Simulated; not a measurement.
Geometry relaxation, with input and output: LiVO₂

- system: LiVO₂ (R-3m, 4 atoms in the cell)
- method: DFT PBE+U, scalar-relativistic, plane waves, PAW, Ueff = 3.25 eV on V d, spin-polarised

The structure derives from an entry of the Crystallography Open Database. Figures and captions count atoms from 1; the log counts them from 0 in places.

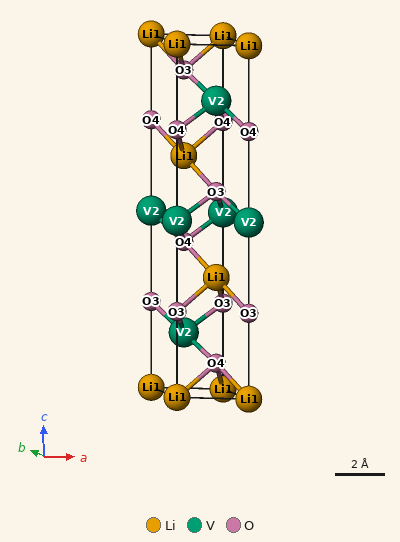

Fig. 1: The structure as given in the input (ball-and-stick view of the cell 3 times as large as that of the calculation, set on its symmetry axes, seen slightly off an axis; atoms are numbered from 1 in the order of the input). An atom can appear more than once, as a periodic image. Near neighbours in the periodic cell (some may lie outside the picture): Li has 6 O at 2.17 Å; V has 6 O at 2.05 Å; O has 3 Li at 2.17 Å and 3 V at 2.05 Å.

**The input**
```yaml
crystal:
  lattice:
    - [1.4902281569, 0.8603836276, 4.8794922034]
    - [-1.4902281569, 0.8603836276, 4.8794922034]
    - [0.0, -1.7207672551, 4.8794922034]
  atoms:
    - { symbol: Li, position: [0.0, 0.0, 0.0] }
    - { symbol: V, position: [0.5, 0.5, 0.5], spin: 1.73 }
    - { symbol: O, position: [0.2428842601, 0.2428842601, 0.2428842601] }
    - { symbol: O, position: [0.7571157399, 0.7571157399, 0.7571157399] }
basis:
  ecutwfc: 420
  ecutrho_ratio: 4
kpoints:
  mp_grid: { grid: [10, 10, 10] }
hamiltonian:
  xc: pbe
  hubbard: { sites: [{ species: V, l: d, u_eff: 3.25 }] }
scf:
  occupations: { method: gaussian, width: 0.05 }
  lower_state_search: "off"
output:
  forces: true
  stress: true
  eigenvalues: true
  populations: true
magnetization:
  spin_polarized: true
relax:
  f_tol: 0.01
  max_steps: 40
  cell: { stress_tol: 0.1, fix: [volume] }
checkpoint:
  read: start.run
  write: ck
  compress: false
  write_wavefunctions: false
  write_every: 100000
```

Hardware: 4 threads of Intel Xeon (Sapphire Rapids), 32 GiB of memory available, shared host.

Run as:
```bash
dft run input.yaml --threads 4 --pin off --max-ram 7168MiB --backend cpu --events-out ev --progress --plain --runs-dir out
```

**What the program printed**
```
Warning: checkpoint.read: spin seed differs: saved 93fabe4b1bf3…, current 542443691a48…; the loaded state replaces the seed-built initial guess (but the starting_ns of a DFT+U solve that opens without the state's occupation matrices), so the run may converge into the producing seed's basin, or, where the symmetry group that follows from this deck's starting moments and starting_ns does not hold the saved magnetisation, lose that magnetisation at its first build. Where atoms have moved since the state was saved, this difference can also decide whether moments are moved with them. A self-consistent run of this deck without the state starts from its starting moments and, under a DFT+U term, its starting_ns
basis.fft_grid_basis auto: the FFT boxes are laid along the combinations [[1, 0, -1], [0, 1, -1], [0, 0, 1]] of the cell's own vectors, 2.980, 2.980 and 5.174 Å long. The dense box has 20×20×36 points. Along the cell's own vectors, as sized, it would have 36×36×36, 3.24 times as many. Of the 12 symmetry operations that the crystal satisfies within crystal.symmetry.tolerance (time reversal apart; of a slab, those that keep its plane) the dense box along the cell's own vectors carries 12, and the one as laid loses 8 of those. basis.fft_grid_basis: typed keeps the cell's own vectors: state it where this run's energies or levels are differenced outside the engine with another run's, or held beside a run that keeps those vectors.
Li: projections on atomic orbitals take those of the free atom 1s2 2s1, of charge +0.00 (hamiltonian.pseudopotentials.projection_atoms); the dataset's partial waves leave at most 8.9e-11 of an orbital's norm unspanned inside its sphere
V: projections on atomic orbitals take those of the free atom [Ne] 3s2 3p6 3d3 4s2, of charge +0.00 (hamiltonian.pseudopotentials.projection_atoms); the dataset's partial waves leave at most 5.8e-7 of an orbital's norm unspanned inside its sphere
O: projections on atomic orbitals take those of the free atom [He] 2s2 2p4, of charge +0.00 (hamiltonian.pseudopotentials.projection_atoms); the dataset's partial waves leave at most 1.9e-8 of an orbital's norm unspanned inside its sphere
Engine: dft, x86_64-unknown-linux-gnu
Pseudopotentials: kind: paw
Pseudopotential: Li, paw, valence charge 3, recommended cutoff 420 eV (normal), Li.paw
Pseudopotential: V, paw, valence charge 13, recommended cutoff 420 eV (normal), V.paw
Pseudopotential: O, paw, valence charge 6, recommended cutoff 420 eV (normal), O.paw
Functional definition: PBE
  parameter kappa = 0.804
  parameter beta = 0.06672455060314922
  exchange = pbe_x(kappa = kappa, mu = beta*pi^2/3)
  correlation = pbe_c(beta = beta)
Crystal: 4 atoms, lattice volume = 37.538 Å³
Basis set: ecut = 420 eV, 707 PW (Γ), FFT grids on a1−a3, a2−a3, a3, exchange–correlation on 40×40×72 points (8 copies of the dense FFT grid, shifted against one another)
Bands: 19, of which v1, the nominal top of the filled ones, is band 14 counted from 1 (13 counted from 0)
Symmetry: 12 space group operations
Space group: R-3m (ITA 166), of the structure as read, at distance tolerance 3.3e-5 Å
Magnetic group: BNS 166.97 (UNI 1327), of the structure as read, at distance tolerance 3.3e-5 Å
k-points: 116 of 1000
Non-local potential: Li, projectors of the file, l = 0: 3, l = 1: 2, l = 2: 1
Non-local potential: V, projectors of the file, l = 0: 3, l = 1: 2, l = 2: 3, l = 3: 1
Non-local potential: O, projectors of the file, l = 0: 2, l = 1: 2, l = 2: 1
PAW form: soft (Blöchl's): semilocal exchange-correlation on the pseudo side does not see the compensation charge
PAW one-centre angular grid: Li, 110 points (default); XC on 64 Gauss nodes
PAW one-centre angular grid: V, 590 points (default); XC on 64 Gauss nodes
PAW one-centre angular grid: O, 110 points (default); XC on 64 Gauss nodes
Initial density: read from a saved state, or passed on in memory by an earlier SCF of this step, an earlier step, the calling program or the single point that the run made first
Starting moments: Σ|m| = 1.73 μB on 1 of 4 sites; this step starts from the density that it was given
Initial wavefunctions: pseudopotential atomic-orbital guess
Functional: x = pbe(κ = 0.804, μ = 0.2195149727645171), c = pbe(β = 0.06672455060314922)
iter 1 solved again at ethr=3.34e-8 eV; its pass at ethr=3.10e-3 eV (dr2=9.35e-6 eV) is discarded
SCF iter   1: F=—  HF=-4253.769250 eV  |F-HF|=—  |Δ(HF+E_count)|=         —  Δρ=2.66e-6 (↑2.06e-6 ↓2.66e-6)  dr2=1.84e-9  dr2_m=1.91e-10  M=2.000 μB ∫|m|=2.059 μB  β_m=0.30  ethr=3.34e-8  ⟨swp⟩=3.0  Hψ=29277  notcnv=0
preconditioner: auto → none  [insulator: Δε(μ)=1.934 eV  Ē_g=11.315 eV  σ=0.050 eV  W_gap=1.00  n_scr=16 (ndim 8)  ℏωp=25.7 eV  f_vac=0.000  D(μ)=0.00/eV (n_scr^D=0)  ε∞_Penn≈6.2]
SCF iter   2: F=-4253.769250 eV  HF=-4253.769250 eV  |F-HF|=3.37e-9  |Δ(HF+E_count)|=   1.38e-9  Δρ=1.68e-6 (↑1.68e-6 ↓1.49e-6)  dr2=5.24e-10  dr2_m=1.31e-10  M=2.000 μB ∫|m|=2.059 μB  ethr=6.57e-12  ⟨swp⟩=4.7  Hψ=13707  notcnv=0
SCF 1 converged in 2 iterations: F = -4253.769250 eV  dr2 = 5.24e-10
  greatest PAW one-centre occupation: 1.000 electrons in one spin orbital (limit 2), on the Li atom at site 0 (counted from 0), in its partial waves of l = 0
relax step   1: F+E_penalty+E_count = -4253.76924986 eV  Δ(F+E_penalty+E_count) = +0.000e0 eV  max|allowed force component| = 2.530e-3 eV/Å  Δτ_max = 0.0000 Å  P = -0.023 GPa  Ω = 37.538 Å³  fix = [volume]  reactions: volume -0.023 GPa  (2 SCF iters, dr2 threshold 1.00e-7 eV, accepted)
Initial density: handed on by an earlier stage of this run
Initial wavefunctions: pseudopotential atomic-orbital guess (no wavefunctions were taken with the density)
iter 1 solved again at ethr=3.41e-8 eV; its pass at ethr=3.10e-3 eV (dr2=9.54e-6 eV) is discarded
SCF iter   1: F=—  HF=-4253.769250 eV  |F-HF|=—  |Δ(HF+E_count)|=         —  Δρ=1.69e-6 (↑1.69e-6 ↓1.50e-6)  dr2=5.20e-10  dr2_m=1.51e-10  M=2.000 μB ∫|m|=2.059 μB  β_m=0.30  ethr=3.41e-8  ⟨swp⟩=3.0  Hψ=29267  notcnv=0
eigensolver tolerance schedule: the retry pair's looser diagonalisation over-reported the residual by 18347.07 of it (diagonalisation noise at 0.25 of the residual, at the tolerance the schedule requests for it); recorded, not acted on — ethr = c·dr2/N_el stays at c = 1.0e-1
SCF iter   2: F=—  HF=-4253.769250 eV  |F-HF|=—  |Δ(HF+E_count)|=   3.10e-7  Δρ=1.14e-6 (↑1.05e-6 ↓1.14e-6)  dr2=1.58e-10  dr2_m=7.00e-11  M=2.000 μB ∫|m|=2.059 μB  β_m=0.41  ethr=1.00e-12  ⟨swp⟩=2.9  Hψ=17124  notcnv=0
SCF iter   3: F=-4253.769250 eV  HF=-4253.769250 eV  |F-HF|=4.62e-10  |Δ(HF+E_count)|=   1.31e-9  Δρ=7.44e-7 (↑7.44e-7 ↓5.66e-7)  dr2=1.13e-10  dr2_m=3.86e-11  M=2.000 μB ∫|m|=2.059 μB  ethr=1.00e-12  ⟨swp⟩=2.0  Hψ=13848  notcnv=0
SCF 2 converged in 3 iterations: F = -4253.769250 eV  dr2 = 1.13e-10
relax step   2: F+E_penalty+E_count = -4253.76924986 eV  Δ(F+E_penalty+E_count) = -2.628e-10 eV  max|allowed force component| = 2.531e-3 eV/Å  Δτ_max = 0.0000 Å  P = -0.023 GPa  Ω = 37.538 Å³  fix = [volume]  reactions: volume -0.023 GPa  stress off target by 3.44e-2 GPa on what of the cell is left free  SCF on the basis re-selected at this cell (its energy is not comparable with the rows above)  (3 SCF iters)
```

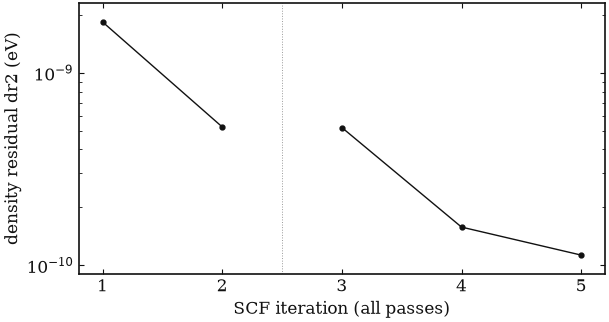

Fig. 2: Convergence of the self-consistent field: density residual dr2 against the SCF iteration. The dotted lines part the SCF passes of the relaxation: geometry steps, rejected trials and re-solves on a re-selected basis. The passes take 2 and 3 iterations.

```
basis re-selected at this cell: Δ(F+E_penalty+E_count) = -2.628e-10 eV, ΔP = -0.000 GPa vs the last step (what re-selecting the basis moved, of the pressure what is left beyond the Pulay correction that the steps carried, after the strain that the cell walked since its last selection, with what the two solves' SCF thresholds leave and, on support functions, any second-order correction that the steps lacked; it is no measure of the basis error at this ecutwfc). This SCF's stress stands 3.44e-2 GPa from its target on what of the cell is left free (relax.cell.stress_tol is 1.00e-1 GPa) and its largest allowed force component is 2.53e-3 eV/Å (relax.f_tol is 1.00e-2 eV/Å): within both
SCF converged after 3 iterations
Magnetization: 2.0000 μB (15.0000 up, 13.0000 down)
Absolute magnetization: 2.0596 μB (∫|ρ↑−ρ↓|, with the PAW one-centre terms)
Spin contamination: 0.0106 ħ² per cell (⟨S²⟩ above its minimum at these occupations)
Per-site moments (μB) at R_I (Å): [(-0.0018602084516111794, 0.8956203360963252), (1.572600879098513, 0.8459617284031434), (0.005356865754667274, 0.8459617284031434), (0.005356865754667408, 0.845961728403144)]
Free energy (F): -4253.769250 eV
Harris-Foulkes:  -4253.769250 eV  (|F-HF|=4.62e-10)
Internal energy: -4253.769250 eV  (E = F + TS)
E sigma→0 (E₀):  -4253.769250 eV
Fermi energy:    10.399127 eV
--- Per-component energies (eV) ---
  E_band       = -296.149736
  E_kinetic    = 707.810022
  E_local      = -2090.964748  (includes V_loc(G=0)·N_el)
  E_nonlocal   = 17.827364
  E_hartree    = 860.116921
  E_xc         = -289.335391
  E_vxc        = -368.208501  (∫ρ·V_xc dr)
  E_hubbard    = 1.778939  (on-site DFT+U / exact-exchange correction)
  E_vhub       = -1.818190  (the Hubbard potential's part of the band-sum identity)
  E_paw        = -1450.032113  (= ΣΔE_a)
  E_vpaw       = -281.034818  (= ΣTr[D̂ρ^β])
  E_aug_tail   = 0.005109  (compensation charges beyond the density's cutoff)
  E_ewald      = -2010.975352
  E_smearing   = -0.000000  (= −TS)
  E_closure    = -0.000000  (closes the sum)
  Σ components = -4253.769250   (vs F -4253.769250, Δ=0.00e0)
--- Forces (eV/Å), atoms counted from 1 ---
  atom   1  Li    -0.00000000     0.00000000     0.00000000
  atom   2  V      0.00000000     0.00000000     0.00000000
  atom   3  O      0.00000000     0.00000000     0.00253059
  atom   4  O     -0.00000000    -0.00000000    -0.00253059
  max |Σ_I F_I| component: 2.31e-18 eV/Å
--- Stress (GPa, compression-positive) ---
       -0.040113       0.000000      -0.000000
        0.000000      -0.040113       0.000000
       -0.000000       0.000000       0.011542
  P = ⅓ Tr σ = -0.0229 GPa (-0.229 kbar)
--- Band table (eV; the first three rows and the last of 232) ---
  k-point 0 ↑: bands = ["-55.4614", "-35.0360", "-29.5058", "-29.0697", "-29.0697", "-9.2708", "-7.9755", "3.6880", "5.4056", "5.4056", "7.7064", "7.7743", "7.7743", "7.8768", "7.8768", "11.6315", "13.6600", "13.6600", "14.3230"]
  k-point 1 ↑: bands = ["-55.4586", "-35.0342", "-29.5001", "-29.0978", "-29.0758", "-9.1720", "-7.9780", "3.8250", "5.1505", "5.4900", "6.9322", "7.1601", "7.7678", "8.3082", "8.4471", "11.6542", "13.4010", "13.6320", "14.7647"]
  k-point 2 ↑: bands = ["-55.4509", "-35.0296", "-29.4854", "-29.1709", "-29.0917", "-8.9063", "-7.9843", "4.1370", "4.7118", "5.6626", "5.8236", "6.6288", "7.6307", "8.5409", "8.9015", "11.6909", "13.1534", "13.5831", "15.8400"]
  k-point 115 ↓: bands = ["-53.5742", "-35.0407", "-28.0527", "-26.9950", "-26.9950", "-9.0411", "-8.1702", "5.0096", "5.9317", "5.9317", "6.1485", "7.7248", "7.7248", "12.6848", "13.2580", "13.2580", "14.6278", "14.6278", "16.0233"]
Occupation matrices written to [file]
--- Relaxed structure (1 steps of the walk, 1 accepted, 1 SCFs on fresh bases) ---
  F+E_penalty+E_count = -4253.76924986 eV   max|allowed force component| = 2.531e-3 eV/Å   (the final SCF, on the basis selected at the relaxed cell)
  cell:  # Å, volume = 37.5380 Å³
    - [1.4902281569229427, 0.8603836275700874, 4.879492203397061]
    - [-1.4902281569229427, 0.8603836275700874, 4.879492203397061]
    - [0.0, -1.7207672550901747, 4.879492203405878]
  atoms:
    - { symbol: Li, position: [0.0, 0.0, 0.0] }
    - { symbol: V, position: [0.5, 0.5, 0.5000000000000001] }
    - { symbol: O, position: [0.2428842601, 0.2428842601, 0.24288426010000003] }
    - { symbol: O, position: [0.7571157399, 0.7571157399, 0.7571157399000001] }
--- Löwdin populations: 4 sites ---
  site symbol       q [e]    m [muB]
     0     Li      2.2814     0.0034
     1      V     11.6997     1.9863
     2      O      6.9305     0.0006
     3      O      6.9305     0.0006
  spilling = 0.005642 (of n_electrons = 28.000000)
```

**File populations.tsv**
```
# site	symbol	l	j	q_up	q_dn
# orbitals = lowdin
# n_electrons = 28.000000
# spilling = 0.005642
# projection_atom_Li: 1s2 2s1
# projection_atom_V: [Ne] 3s2 3p6 3d3 4s2
# projection_atom_O: [He] 2s2 2p4
0	Li	0_1S	-	0.980327	0.980033
0	Li	0_2S	-	0.162043	0.158950
1	V	0_3S	-	0.992384	0.992366
1	V	0_4S	-	0.212373	0.193195
1	V	1_3P	-	2.995762	2.995630
1	V	2_3D	-	2.642492	0.675486
2	O	0_2S	-	0.891423	0.891107
2	O	1_2P	-	2.574128	2.573828
3	O	0_2S	-	0.891423	0.891107
3	O	1_2P	-	2.574128	2.573828
```

**Trajectory as extended XYZ (Å, eV, eV/Å), 2 frames, from step=1 to step=2**
```
4
Lattice="1.4902 0.8604 4.8795 -1.4902 0.8604 4.8795 0.0000 -1.7208 4.8795" Properties=species:S:1:pos:R:3:forces:R:3 step=1 energy=-4253.76925 pressure_GPa=-0.02
Li    0.0000    0.0000    0.0000    0.0000   0.0000   0.0000
V     0.0000    0.0000    7.3192    0.0000   0.0000   0.0000
O     0.0000    0.0000    3.5555    0.0000   0.0000   0.0025
O     0.0000    0.0000   11.0830    0.0000   0.0000  -0.0025
4
Lattice="1.4902 0.8604 4.8795 -1.4902 0.8604 4.8795 0.0000 -1.7208 4.8795" Properties=species:S:1:pos:R:3:forces:R:3 step=2 energy=-4253.76925 pressure_GPa=-0.02
Li    0.0000    0.0000    0.0000    0.0000   0.0000   0.0000
V     0.0000    0.0000    7.3192    0.0000   0.0000   0.0000
O     0.0000    0.0000    3.5555    0.0000   0.0000   0.0025
O     0.0000    0.0000   11.0830    0.0000   0.0000  -0.0025
```

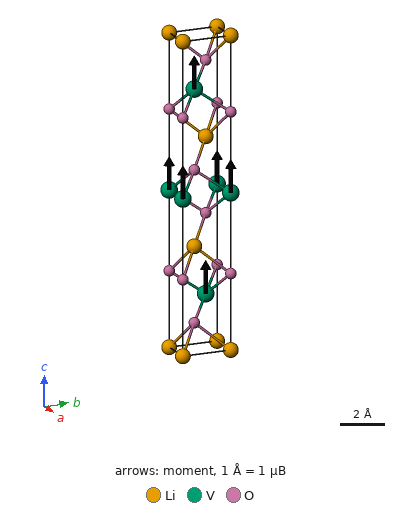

Fig. 3: Magnetic moments of the sites as black arrows (ball-and-stick view of the cell 3 times as large as that of the calculation, set on its symmetry axes, seen slightly off an axis); small moments hardly show. The run is collinear, so the axis drawn is arbitrary. Site moments: V2 (1.57 μB). They are counted near the atoms and needn't add up to the moment of the cell. Atoms are counted from 1 in the order of the input.

**Results in brief**

- outcome: converged
- space group (tolerance 0.01 Å): R-3m (166)
- electrons treated: 28
- free energy: −4253.7692 eV
- Fermi energy: 10.399 eV
- gap on the k-point mesh: 1.93 eV
- net moment of the cell: 2.00 μB
- integrated absolute moment: 2.06 μB
- pressure: −0.02 GPa
- final volume: 37.54 Å³
- largest force (length of the vector) at the end: 0.003 eV/Å
- final cell: a = 5.174 Å, b = 5.174 Å, c = 5.174 Å, α = 33.48°, β = 33.48°, γ = 33.48°
- wall time: 7.9 s (CPU time 26 s)
- peak memory: 0.57 GiB
